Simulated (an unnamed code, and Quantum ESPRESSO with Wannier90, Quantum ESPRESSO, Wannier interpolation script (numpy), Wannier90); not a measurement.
**SrTl: Hall conductivities by two programs**

The same cell of SrTl goes through two programs. Which numbers are robust?

Calculated with the unnamed code, and Quantum ESPRESSO with Wannier90; PBE, plane waves, spinors with spin–orbit coupling; Wannier interpolation.

The database entry behind the starting cell is an old determination (1933), so it need not match the best structure at ambient conditions.

**1. The starting structure**

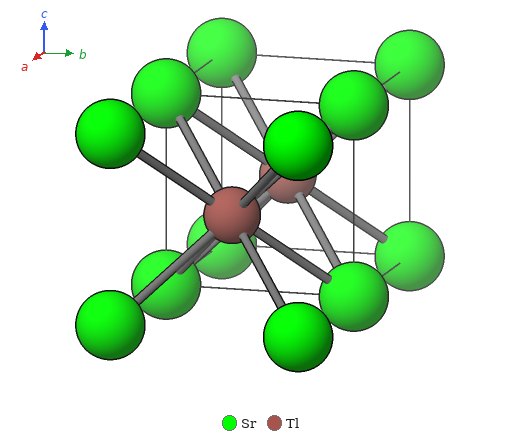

The starting structure, seen slightly off an axis (strontium green, thallium brown). 2×1×1 cells are drawn. Some periodic images of atoms are drawn too.

The cell is taken from the Crystallography Open Database. 

**2. SCF on spinors, the unnamed code**

Without spin–orbit coupling the spin Hall conductivity of a non-magnetic crystal vanishes, so the run uses two-component states. It also sets the energy scale for the windows of the Wannier step. A path through the zone is solved too, as a test for the model.

Contents of input.yaml:

```yaml
crystal:
  lattice:
    - [4.032, 0.0, 0.0]
    - [0.0, 4.032, 0.0]
    - [0.0, 0.0, 4.032]
  atoms:
    - { symbol: Sr, position: [0.0, 0.0, 0.0] }
    - { symbol: Tl, position: [0.5, 0.5, 0.5] }
kpoints:
  mp_grid: { grid: [5, 5, 5] }
  band_path:
    path:
      - [0.0, 0.0, 0.0]
      - [0.0, 0.5, 0.0]
      - [0.5, 0.5, 0.0]
      - [0.0, 0.0, 0.0]
      - [0.5, 0.5, 0.5]
      - [0.0, 0.5, 0.0]
    npoints: 15
scf:
  occupations: { method: fermi_dirac, width: 0.05 }
  n_extra_bands: 23
  max_iter: 120
hamiltonian:
  xc: pbe
magnetization:
  noncollinear: true
  spin_orbit: true
output:
  write_bands: true
  eigenvalues: true
checkpoint:
  write: ck
```

Started as:

```sh
$ dft run input.yaml --threads 2 --pin off --max-ram 6144MiB --backend cpu --events-out ev --progress --plain --runs-dir out
```

Numbers of over 12 decimals in the logs are rounded to 6 here.

What it wrote:

```text
scf.n_extra_bands = 23 over 23 filled bands (N_el = 23.0): the run solves 46 bands
Engine: dft, aarch64-unknown-linux-gnu
Pseudopotentials: kind: paw_fr
Pseudopotential: Sr, paw_fr, valence charge 10, recommended cutoff 420 eV (normal), Sr.paw#standard-fr
Pseudopotential: Tl, paw_fr, valence charge 13, recommended cutoff 420 eV (normal), Tl.paw#standard-fr
Functional definition: PBE
[...]
k-point 0: bands = [... 19 lower, 1.2334, 10.2918, 10.2918, 10.2918, 10.2918, 10.8493, 10.8493, 12.3910, ... 19 higher]
  k-point 1: bands = [... 19 lower, 1.6251, 8.6324, 8.6324, 10.4031, 10.4031, 10.9264, 10.9264, 11.6888, ... 19 higher]
  k-point 2: bands = [... 19 lower, 2.5340, 6.4452, 6.4452, 10.4296, 10.4296, 10.6121, 10.6121, 11.0028, ... 19 higher]
  k-point 9: bands = [... 19 lower, 3.9369, 7.4381, 7.4381, 8.1087, 8.1087, 8.6027, 8.6027, 12.4573, ... 19 higher]
[key lines of the parts left out:]
SCF converged after 7 iterations
Magnetization: |M| = 0.0000 μB,  M = (+0.0000, +0.0000, +0.0000) μB
Free energy (F): -15025.724479 eV
Fermi energy:    9.204217 eV
```

It took 19 s on 2 threads of Arm Neoverse V1, shared host; peak memory 0.49 GiB.

Read from the output:

```
Fermi energy : 9.204 eV
```

The run, held to time reversal, converged; its Fermi energy lies at 9.20 eV on this program's zero.

**3. The Wannier set**

Hall sums need up to millions of k-points, far too many to solve directly. Wannier functions carry the Hamiltonian from a coarse mesh to any point. States in the frozen window are kept exactly on the mesh, and the wide outer window gives the s and p orbitals states to project on.

Trial orbitals: Sr 5s, Sr 5p, Sr 4d, Tl 6s and Tl 6p (26 spinor functions). The windows are counted from the Fermi energy of the run before: outer to 24.3 eV above it, frozen to 3.0 eV.

input.yaml, the sections that differ from step 2:

```yaml
kpoints:
  mp_grid: { grid: [5, 5, 5] }
checkpoint:
  read: ck
output:
  wannier:
    kmesh: [4, 4, 4]
    projections:
      - { species: Sr, l: s, shell: 5 }
      - { species: Sr, l: p, shell: 5 }
      - { species: Sr, l: d, shell: 4 }
      - { species: Tl, l: s, shell: 6 }
      - { species: Tl, l: p, shell: 6 }
    seedname: w
    disentanglement: { window: [1.08, 33.5], frozen_window: [1.08, 12.2] }
# crystal, scf, hamiltonian, magnetization: as in step 2
```

What it wrote:

```text
Sr: the file doesn't list 4d, so it is added from the neutral free atom; the dataset's partial waves leave at most 4.5e-5 of an orbital's norm unspanned inside its sphere
Sr: the file doesn't list 5p, so it is added from the neutral free atom; the dataset's partial waves leave at most 1.3e-4 of an orbital's norm unspanned inside its sphere
[...]
Crystal: 2 atoms, lattice volume = 65.548 Å³
[...]
k-point 0: bands = [... 19 lower, 1.2334, 10.2919, 10.2919, 10.2919, 10.2919, 10.8493, 10.8493, 12.3910, ... 19 higher]
  k-point 1: bands = [... 19 lower, 1.6251, 8.6324, 8.6324, 10.4032, 10.4032, 10.9264, 10.9264, 11.6888, ... 19 higher]
  k-point 2: bands = [... 19 lower, 2.5340, 6.4452, 6.4452, 10.4296, 10.4296, 10.6121, 10.6121, 11.0028, ... 19 higher]
  k-point 9: bands = [... 19 lower, 3.9369, 7.4381, 7.4381, 8.1087, 8.1087, 8.6027, 8.6027, 12.4573, ... 19 higher]
[key lines of the parts left out:]
SCF converged after 2 iterations
Magnetization: |M| = 0.0000 μB,  M = (+0.0000, +0.0000, +0.0000) μB
Free energy (F): -15025.724479 eV
Fermi energy:    9.204212 eV
```

Elapsed: 33 s, on 2 threads; peak memory 0.68 GiB; 64 s of CPU time.

The run warns that some states missed the solver's threshold; the test on the path below shows whether that reached the model.

The run wrote the overlaps, projections and energies for the next step.

**4. Berry-phase sums**

Now the model is summed over the zone. Several meshes show the convergence; the finer ones use the symmetry of the state to skip equivalent points.

A script picks the subspace from the projections, lowers the spread by a short descent, and takes spin and orbital operators from the orthonormalised projections. Pairs of states closer than 0.02 eV are damped in the spin and orbital sums (the key broadening serves the optics alone). Meshes are rounded to multiples of the Wannier mesh, and the results are averaged over the point group, which imposes its zeros and equalities. The tops of the windows are set anew from the energies on the Wannier mesh. The key l_leaves_out drops the listed p shells from the orbital operator. 

Contents of berry.in:

```
seed = w
model = projections
fermi_energy = 9.20422
temperature = 300
threads = 2
electrons = 5
meshes = 24 24 24  52 52 52  76 76 76
reduce_mesh = true
outer_window = 1.08 32.55
frozen_window = 1.08 12.20
subspace_iterations = 15
spread_steps = 150
start = atomic
l_leaves_out = 2  # p shells of the metals
broadening = 0.1
bands_file = bands.tsv
path = 0 0 0  0 0.5 0  0.5 0.5 0  0 0 0  0.5 0.5 0.5  0 0.5 0
check_window = 1.5
```

Started as:

```sh
$ python berry.py berry.in
```

What it wrote:

```text
Wannier interpolation of Berry-phase quantities

 bands 80, functions 26, k-points 64 (4 4 4), neighbours 6
 states in the outer window: 54 to 58; frozen: 8 to 12
 subspace: Omega_I = 40.6314 A^2 after 15 iterations; least singular value of the projections 9.35e-02; spread descent 31 steps; share on the trial orbitals 0.9874
 total spread 66.5581 A^2
   n      centre (A)                     spread (A^2)
   1    0.0000    0.0000    0.0000     2.8132
   2    0.0000    0.0000    0.0000     2.8132
   3    0.0000    0.0000    0.0000     3.6201
   4    0.0000    0.0000    0.0000     3.6201
   5    0.0000    0.0000    0.0000     3.6194
   6    0.0000    0.0000    0.0000     3.6194
[...]
sums are averaged over 96 operations of the point group (48 with time reversal)
 Fermi level of the model for 5 electrons at 300 K: 9.0290 eV (-175 meV from the typed one)

 bands on the path within 1.5 eV of the Fermi level: miss against the run's own, r.m.s. 15.6 meV, largest 52 meV (564 levels)
 model ready after 6 s

 anomalous Hall conductivity at the Fermi level (S/cm)
   mesh            T = 0: yz          zx          xy    |  T: yz          zx          xy       seconds   points summed
   24   24   24          0.0         0.0         0.0  |         0.0         0.0         0.0       9.4     13824
   52   52   52          0.0         0.0         0.0  |         0.0         0.0         0.0       3.9      5376
   76   76   76          0.0         0.0         0.0  |         0.0         0.0         0.0       9.8     14080
 mesh 24 24 24: spin Hall z:xy x:yz y:zx     119.1     119.1     119.1; orbital     874.2     874.2     874.2; Nernst   0.000   0.000   0.000
 mesh 52 52 52: spin Hall z:xy x:yz y:zx     111.3     111.3     111.3; orbital     874.9     874.9     874.9; Nernst   0.000   0.000   0.000
 mesh 76 76 76: spin Hall z:xy x:yz y:zx     111.9     111.9     111.9; orbital     874.7     874.7     874.7; Nernst   0.000   0.000   0.000
 largest part removed by the averaging on the shifted mesh 24 24 24 (noise of model and mesh): ahc 0, shc 3, ohc 6

 at the Fermi level, T = 300 K: states below 4.999, density of states 1.175 /eV a cell
[...]
plasma energies xx yy zz (eV):    5.009    5.009    5.009
[...]
spin Hall conductivity ((hbar/e) S/cm); rows current, columns field
   x         0.0        0.0        0.0
             0.0        0.0      111.9
             0.0     -111.9        0.0
   y         0.0        0.0     -111.9
             0.0        0.0        0.0
           111.9        0.0        0.0
   z         0.0      111.9        0.0
          -111.9        0.0        0.0
             0.0        0.0        0.0
 orbital (atom-centred) Hall conductivity ((hbar/e) S/cm); rows current, columns field
   x         0.0        0.0        0.0
             0.0        0.0      874.7
             0.0     -874.7        0.0
   y         0.0        0.0     -874.7
             0.0        0.0        0.0
           874.7        0.0        0.0
   z         0.0      874.7        0.0
          -874.7        0.0        0.0
             0.0        0.0        0.0
[...]
done after 29 s
```

It took 29 s on 2 threads; peak memory 0.24 GiB.

Counting electrons on the dense mesh moves the Fermi energy by -175 meV from the typed one; the mesh and smearing of the self-consistent run and the miss of the model all enter. All sums of the script use the moved value.

The model follows the run's bands within 1.5 eV of the Fermi energy to 16 meV r.m.s. and 52 meV at worst, inside the 50 and 400 meV that were set as limits.

On the meshes from coarse to fine the spin Hall component z:xy at 300 K reads 119, 111 and 112 (hbar/e) S/cm. The last step changes it by under 1 %, so at the Fermi energy the sum has settled for this model.

T = 300 K, mesh [76, 76, 76]. Spin Hall conductivity, z:xy = x:yz = y:zx against shift of the Fermi energy, zero at the neutral filling:

| shift of the Fermi energy (eV) | spin Hall conductivity, z:xy = x:yz = y:zx ((hbar/e) S/cm) |
| --- | --- |
| -1.50 | 45.5 |
| -1.25 | -53.1 |
| -1.00 | -143 |
| -0.75 | -122 |
| -0.50 | 65.6 |
| -0.25 | 116 |
| 0.00 | 112 |
| 0.25 | 248 |
| 0.50 | 257 |
| 0.75 | 113 |
| 1.00 | -3.4 |
| 1.25 | -22 |
| 1.50 | 27.1 |

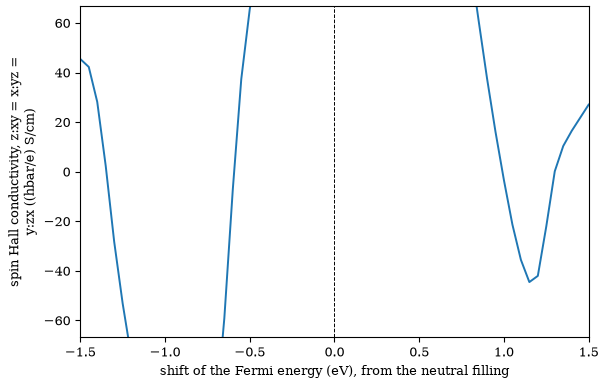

Spin Hall conductivity, z:xy = x:yz = y:zx against shift of the Fermi energy. Below 1 eV the curve runs off the scale.

**5. The state with spin–orbit coupling, Quantum ESPRESSO**

The second program starts from the same cell.

Contents of scf.in:

```
&control
  calculation = 'scf', prefix = 'w', outdir = './tmp', pseudo_dir = './pseudo'
/
&system
  ibrav = 0, nat = 2, ntyp = 2
  ecutwfc = 58
  occupations = 'smearing', smearing = 'fd', degauss = 0.003675
  nbnd = 47
  noncolin = .true., lspinorb = .true.
/
&electrons
  conv_thr = 1e-09, mixing_beta = 0.4, mixing_mode = 'plain', electron_maxstep = 100
/
CELL_PARAMETERS angstrom
 4.03200000 0.00000000 0.00000000
 0.00000000 4.03200000 0.00000000
 0.00000000 0.00000000 4.03200000
ATOMIC_SPECIES
 Sr 1.0 Sr.upf
 Tl 1.0 Tl.upf
ATOMIC_POSITIONS crystal
 Sr 0.00000000 0.00000000 0.00000000
 Tl 0.50000000 0.50000000 0.50000000
K_POINTS automatic
 5 5 5 0 0 0
```

Started as:

```sh
$ OMP_NUM_THREADS=1 mpirun -n 2 pw.x -nk 2 -in scf.in > scf.out
```

What it wrote:

```text
[excerpt: banner, timings and solver notes left out]
Program PWSCF v.7.5 starts
     bravais-lattice index     =            0
     lattice parameter (alat)  =       7.6194  a.u.
     unit-cell volume          =     442.3420 (a.u.)^3
     number of atoms/cell      =            2
     number of atomic types    =            2
     number of electrons       =        23.00
     number of Kohn-Sham states=           47
[...]
Called by electrons:
     Called by c_bands:
     Called by *egterg:
     Called by h_psi:
     General routines
     Parallel routines
=------------------------------------------------------------------------------=
   JOB DONE.
=------------------------------------------------------------------------------=
=------------------------------------------------------------------------------=
   JOB DONE.
=------------------------------------------------------------------------------=
[key lines of the parts left out:]
!    total energy              =    -189.86568013 Ry
the Fermi energy is     9.4377 ev
convergence has been achieved in   9 iterations
```

Read from the output:

| Property | Result |
| --- | --- |
| Fermi energy | 9.438 eV |

The run, held to time reversal, converged; its Fermi energy lies at 9.44 eV on this program's zero.

**6. Non-self-consistent run**

This interface needs every point of a uniform mesh, without symmetry, and many empty states for the outer window.

Contents of nscf.in:

```
&control
  calculation = 'nscf', prefix = 'w', outdir = './tmp', pseudo_dir = './pseudo', verbosity = 'low'
/
&system
  ibrav = 0, nat = 2, ntyp = 2
  ecutwfc = 58
  occupations = 'smearing', smearing = 'fd', degauss = 0.003675
  nbnd = 72
  noncolin = .true., lspinorb = .true.
  nosym = .true., noinv = .true.
/
&electrons
  conv_thr = 1e-09, mixing_beta = 0.4, mixing_mode = 'plain', electron_maxstep = 100, diago_full_acc = .true.
/
CELL_PARAMETERS angstrom
 4.03200000 0.00000000 0.00000000
 0.00000000 4.03200000 0.00000000
 0.00000000 0.00000000 4.03200000
ATOMIC_SPECIES
 Sr 1.0 Sr.upf
 Tl 1.0 Tl.upf
ATOMIC_POSITIONS crystal
 Sr 0.00000000 0.00000000 0.00000000
 Tl 0.50000000 0.50000000 0.50000000
K_POINTS crystal
64
 0.0000000000 0.0000000000 0.0000000000 0.01562500
 0.0000000000 0.0000000000 0.2500000000 0.01562500
 0.0000000000 0.0000000000 0.5000000000 0.01562500
 ... (the rest of the uniform mesh)
```

Started as:

```sh
$ OMP_NUM_THREADS=1 mpirun -n 2 pw.x -nk 2 -in nscf.in > nscf.out
```

What it wrote:

```text
[excerpt: banner, timings and solver notes left out]
[banner, memory and clock lines left out]
     bravais-lattice index     =            0
     lattice parameter (alat)  =       7.6194  a.u.
     unit-cell volume          =     442.3420 (a.u.)^3
     number of atoms/cell      =            2
     number of atomic types    =            2
     number of electrons       =        23.00
     number of Kohn-Sham states=           72
     kinetic-energy cutoff     =      58.0000  Ry
     charge density cutoff     =     232.0000  Ry
[...]
15.5692  15.5692  15.9057  15.9057  16.5704  16.5704  18.8980  18.8980
    19.0313  19.0313  20.7039  20.7039  21.2612  21.2612  21.5559  21.5559
    22.1301  22.1301  25.1940  25.1940  25.4942  25.4942  25.5666  25.5666
    26.3977  26.3977  27.2398  27.2398  27.2702  27.2702  28.7217  28.7217
    31.5003  31.5003  31.5431  31.5431  32.7108  32.7108  33.0057  33.0057
     the Fermi energy is     9.2599 ev
     (compare with:     9.4377 eV, computed in scf)
     XML data file, pseudopotentials, collected wavefunctions
```

**7. The interface to Wannier90**

Overlaps between neighbouring points give spreads and the position operator; the spin matrices serve the spin current.

Contents of pw2wan.in:

```
&inputpp
  outdir = './tmp', prefix = 'w', seedname = 'w'
  write_mmn = .true., write_amn = .true., write_spn = .true., spn_formatted = .true.
/
```

Started as:

```sh
$ OMP_NUM_THREADS=1 mpirun -n 2 pw2wannier90.x -in pw2wan.in > pw2wannier90.out
```

What it wrote:

```text
[excerpt: banner, timings and solver notes left out]
[banner, memory and clock lines left out]
     Reading nscf_save data
     ./tmp/w.save/
     IMPORTANT: XC functional enforced from input :
     Exchange-correlation= PBE
                           (   1   4   3   4   0   0   0)
     Any further DFT definition will be discarded
     Please, verify this is what you really want
     Reading collected, re-writing distributed wavefunctions
      Spin CASE ( non-collinear )
  Wannier mode is: standalone
  -----------------
  *** Reading nnkp
  -----------------
[...]
0.000000    0.000000    0.000000  1  1  1    1.000000
[... cut ...]
  *** Compute  A projections
  Number of local k points =       64
  AMN calculated
  ---------------
  *** Compute  M
  ---------------
  Number of local k points =       64
  MMN calculated
  ------------------
  *** Compute  Spin
  ------------------
  Number of local k points =       64
  SPIN calculated
  *** Orbital terms are not computed
  *** SHC terms are not computed
  ----------------
  *** Write bands
  ----------------
  *** Plot info is not printed
  *** Parity info is not printed
  ------------
  *** Stop pp
  ------------
     Internal routines:
     Internal routines:
```

**8. Wannier90**

The subspace is chosen for smoothness across the zone with the frozen states kept; with no localisation steps the functions are the projections of the trial orbitals on that subspace.

Contents of w.win:

```
num_wann = 26
num_bands = 54
exclude_bands = 1-18
dis_win_max = 30.8
dis_froz_max = 12.44
dis_num_iter = 100
dis_conv_tol = 1e-7
dis_mix_ratio = 0.8
num_iter = 0
conv_tol = 1e-6
conv_window = 4
num_print_cycles = 50
guiding_centres = true
spinors = true
spn_formatted = true
write_u_matrices = true
begin projections
f=0.000000,0.000000,0.000000:s;p;d
f=0.500000,0.500000,0.500000:s;p
end projections
begin unit_cell_cart
ang
 4.03200000 0.00000000 0.00000000
 0.00000000 4.03200000 0.00000000
 0.00000000 0.00000000 4.03200000
end unit_cell_cart
begin atoms_frac
Sr 0.00000000 0.00000000 0.00000000
Tl 0.50000000 0.50000000 0.50000000
end atoms_frac
mp_grid = 4 4 4
begin kpoints
 0.0000000000 0.0000000000 0.0000000000
 0.0000000000 0.0000000000 0.2500000000
 0.0000000000 0.0000000000 0.5000000000
 ... (the rest of the uniform mesh)
end kpoints
```

Started as:

```sh
$ OMP_NUM_THREADS=1 mpirun -n 2 wannier90.x w > wannier90.out
```

What it wrote:

```text
[excerpt: banners, tables of k-points and intermediate centres left out]
                                    SYSTEM
                                    ------
                              Lattice Vectors (Ang)
                    a_1     4.032000   0.000000   0.000000
                    a_2     0.000000   4.032000   0.000000
                    a_3     0.000000   0.000000   4.032000
                   Unit Cell Volume:      65.54832  (Ang^3)
                        Reciprocal-Space Vectors (Ang^-1)
                    b_1     1.558330   0.000000   0.000000
[...]
 All done: wannier90 exiting
```

Numbers from this step:

| Property | Result |
| --- | --- |
| gauge-invariant spread | 42.01 Å² |
| diagonal spread | 0.001436 Å² |
| off-diagonal spread | 27.02 Å² |
| total spread | 69.03 Å² |

Interpolated by postw90 (geninterp) along a path through the zone, the model misses the run's bands near the Fermi energy by 29 meV r.m.s. (102 meV at most).

(Continued in part 2 of 2.)

[Logs and program files are shortened in this print: banners, set-up blocks, solver, clock and traceback lines can be left out without a mark of their own.]

[Logs are printed without paths, hosts, clocks, repeated set-up lines and the standing remarks that a program may print on its own settings, such as how far it seeks lower states.]

[Hosts, paths, dates, database ids (printed as entryN), source tags and the programs' standing remarks are cut or masked in the printed files.]

[Where a cell is said to come from a database of computed structures, the database is the Materials Project.]

[Lattice constants of own cells that a recipe calls measured were typed without a cited source.]
